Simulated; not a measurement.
# YbAl3 (Pm-3m): local probes and further properties

Aim: for YbAl3 (Pm-3m) in the cell below, make these runs: zone-centre phonons and field response; elastic constants, atoms relaxed.

Program: an electronic-structure code. Level of theory: DFT PBE, scalar-relativistic, plane waves, PAW. These are calculated values, not measurements.

**1. The system as given**

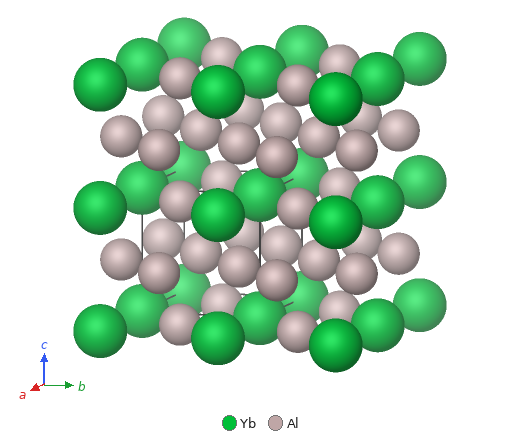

The starting structure, seen slightly off an axis (ytterbium green, aluminium light grey). 2×2×2 cells are drawn. Atoms on the faces are drawn again on the opposite ones.

As a file:

```xyz
4
Lattice="4.2258 0.0000 0.0000 0.0000 4.2258 0.0000 0.0000 0.0000 4.2258" Properties=species:S:1:pos:R:3 pbc="T T T"
Yb    0.0000    0.0000    0.0000
Al    0.0000    2.1129    2.1129
Al    2.1129    2.1129    0.0000
Al    2.1129    0.0000    2.1129
```

An earlier run at PBE left this cell at 18.866 Å³/atom and 0.00 GPa (10×10×10 mesh).

**2. Zone-centre phonons and field response**

File input.yaml:

```yaml
crystal:
  lattice:
    - [4.2258454182, 0.0, 0.0]
    - [0.0, 4.2258454182, 0.0]
    - [0.0, 0.0, 4.2258454182]
  atoms:
    - { symbol: Yb, position: [0.0, 0.0, 0.0] }
    - { symbol: Al, position: [0.0, 0.5, 0.5] }
    - { symbol: Al, position: [0.5, 0.5, 0.0] }
    - { symbol: Al, position: [0.5, 0.0, 0.5] }
basis:
  ecutwfc: 420
  ecutrho_ratio: 4
kpoints:
  mp_grid: { grid: [10, 10, 10] }
hamiltonian:
  xc: pbe
scf:
  occupations: { method: gaussian, width: 0.05 }
output: {}
phonons:
  method: dfpt
  eigenvectors: true
```

Launch:

```sh
$ dft run input.yaml --threads 2 --pin off --max-ram 5120MiB --backend cpu --events-out ev --progress --plain --runs-dir out
```

Standard output (excerpt; [...] marks lines left out):

```text
Warning: RAYON_NUM_THREADS=2 ignored (pool sized by the plan → 2); use --threads N
zone centre: on kpoints.mp_grid the ground state, and the responses unless they are solved on pairs of k-points, stand on 216 of the mesh's 1000 k-points, reduced under 8 symmetry operations, with k and −k counted as one. Each operation leaves every solved displacement unchanged or reverses it
[...]
Pseudopotentials: kind: paw
Pseudopotential: Yb, paw, valence charge 24, recommended cutoff 420 eV (normal), Yb.paw
Pseudopotential: Al, paw, valence charge 3, recommended cutoff 420 eV (normal), Al.paw
Functional definition: PBE
[...]
Crystal: 4 atoms, lattice volume = 75.464 Å³
Basis set: ecut = 420 eV, 1419 PW (Γ), exchange–correlation on 60×60×60 points (8 copies of the dense FFT grid, shifted against one another)
Bands: 21, of which v1, the nominal top of the filled ones, is band 17 counted from 1 (16 counted from 0)
Symmetry: 48 space group operations
k-points: 216 of 1000 (irreducible under 8 space group operations)
[...]
SCF iter   1: F=—  HF=-15408.882373 eV  |F-HF|=—  |Δ(HF+E_count)|=         —  Δρ=1.15e-2  dr2=9.65e-2  ethr=1.77e-3  ⟨swp⟩=7.1  Hψ=25769  notcnv=0
[...]
SCF iter  10: F=-15408.874501 eV  HF=-15408.874501 eV  |F-HF|=3.64e-12  |Δ(HF+E_count)|=  5.46e-12  Δρ=3.13e-8  dr2=9.19e-13  ethr=1.00e-12  ⟨swp⟩=9.0  Hψ=26719  notcnv=0
the search or the solves at the SCF's close seem to have found levels that the self-consistency loop had missed (the run counts 3). By its estimate they hold under 1e-12 electrons; where the run keeps them, the occupations were computed again with them
[...]
SCF converged after 10 iterations
Free energy (F): -15408.874501 eV
[...]
E sigma→0 (E₀):  -15408.872685 eV
Entropy (-TS):   -0.003632 eV (-0.908 meV/atom)
Fermi energy:    9.964072 eV
[...]
--- Band table (eV; the first three rows and the last of 216) ---
  k-point 0: bands = ["-41.0867", "-13.3982", "-13.3982", "-13.3982", "0.6892", "7.6284", "7.6284", "8.6169", "8.6169", "8.6169", "9.4720", "9.4720", "9.4720", "9.5429", "9.7661", "9.7661", "9.7661", "11.6375", "12.7478", "12.7478", "12.7478"]
[...]
--- Phonons (Γ-DFPT): 3 representative perturbations + reference, on 216 of 1000 k-points (Σ response iterations 9) ---
  k mesh reduced under 8 symmetry operations, with k and −k counted as one. Each operation leaves every solved displacement unchanged or reverses it
  ASR residual: 3.192e-5 → 0.000e0 eV/Å²; symmetrization residual: 3.261e-6 eV/Å²
  ASR residual per site (eV/Å²): 1.33e-5 3.19e-5 3.19e-5 3.19e-5
  Γ frequencies (cm⁻¹): 0.00 0.00 0.00 168.62 168.62 168.62 228.30 228.30 228.30 256.22 256.22 256.22
  non-analytic LO–TO correction: not included (Born effective charges unavailable; polar crystals: no LO–TO splitting at Γ)
```

It took 53 s on 2 threads of Arm Neoverse V2, shared host; peak memory 1.3 GiB.

Result: a metal on this mesh.

Frequencies at Γ (cm⁻¹; negative: imaginary): 0, 0, 0, 169, 169, 169, 228, 228, 228, 256, 256, 256.

**3. Elastic constants, atoms relaxed**

Edit input.yaml of step 2 so:

```diff
@@ -19,5 +19,8 @@
   occupations: { method: gaussian, width: 0.05 }
-output: {}
-phonons:
-  method: dfpt
-  eigenvectors: true
+output:
+  forces: true
+  stress: true
+  eigenvalues: true
+elastic:
+  mode: relaxed_ion
+  stencil: two_point
```

Launch:

```sh
$ dft run input.yaml --threads 2 --pin off --max-ram 5120MiB --backend cpu --events-out ev --progress --plain --runs-dir out
```

Standard output (excerpt; [...] marks lines left out):

```text
Warning: RAYON_NUM_THREADS=2 ignored (pool sized by the plan → 2); use --threads N
[...]
Pseudopotentials: kind: paw
Pseudopotential: Yb, paw, valence charge 24, recommended cutoff 420 eV (normal), Yb.paw
Pseudopotential: Al, paw, valence charge 3, recommended cutoff 420 eV (normal), Al.paw
Functional definition: PBE
[...]
Crystal: 4 atoms, lattice volume = 75.464 Å³
Basis set: ecut = 420 eV, 1419 PW (Γ), exchange–correlation on 60×60×60 points (8 copies of the dense FFT grid, shifted against one another)
Bands: 21, of which v1, the nominal top of the filled ones, is band 17 counted from 1 (16 counted from 0)
Symmetry: 48 space group operations
Space group: Pm-3m (ITA 221), of the structure as read, at distance tolerance 4.2e-5 Å
k-points: 56 of 1000
[...]
SCF iter   1: F=—  HF=-15408.882156 eV  |F-HF|=—  |Δ(HF+E_count)|=         —  Δρ=1.15e-2  dr2=9.65e-2  ethr=1.77e-3  ⟨swp⟩=7.1  Hψ=6654  notcnv=0
[...]
  moduli (Voigt/Reuss/Hill, GPa): K = 69.68/69.68/69.68   G = 56.39/56.12/56.25   E = 132.98   ν = 0.182
  mechanically stable: yes (min eigenvalue of sym C = 59.52 GPa)
  strain η (Voigt 11):  stress-route row diagonal C_11 = 138.61 GPa, energy-path curvature d²(F+E_count+ΔE)/dδ²/Ω₀ = 138.56 GPa
         δ    σ_11 (GPa)             F (eV)   n_scf  n_hpsi   n_pw
    -2.000e-3      -0.2826      -15408.8743680      11   64520   1492   relax 0 steps, max|allowed force component| 6.41e-31 eV/Å
     2.000e-3       0.2718      -15408.8743692       8   55011   1492   relax 0 steps, max|allowed force component| 5.42e-31 eV/Å
  strain η (Voigt 23):  stress-route row diagonal C_44 = 59.52 GPa, energy-path curvature d²(F+E_count+ΔE)/dδ²/Ω₀ = 59.48 GPa
         δ    σ_23 (GPa)             F (eV)   n_scf  n_hpsi   n_pw
    -2.000e-3      -0.1190      -15408.8744399       8   83234   1492   relax 0 steps, max|allowed force component| 1.73e-31 eV/Å
     2.000e-3       0.1190      -15408.8744399       8   89810   1492   relax 0 steps, max|allowed force component| 2.22e-31 eV/Å
```

It took 29 s on 2 threads of Arm Neoverse V2, shared host; peak memory 0.55 GiB.

In short: volume 18.866 Å³/atom, pressure 0.00 GPa, a metal on this mesh.

**4. Results**

| quantity | value |
| --- | --- |
| highest mode at Γ | 256 cm⁻¹ |

**Reading.** No mode at Γ is clearly imaginary; other wave vectors weren't tested. Spin polarisation wasn't allowed in this run. No U acts on the 4f shell, so its levels can lie too near the Fermi level. Spin–orbit coupling is left out, though the cell holds Yb; it splits the 4f levels.
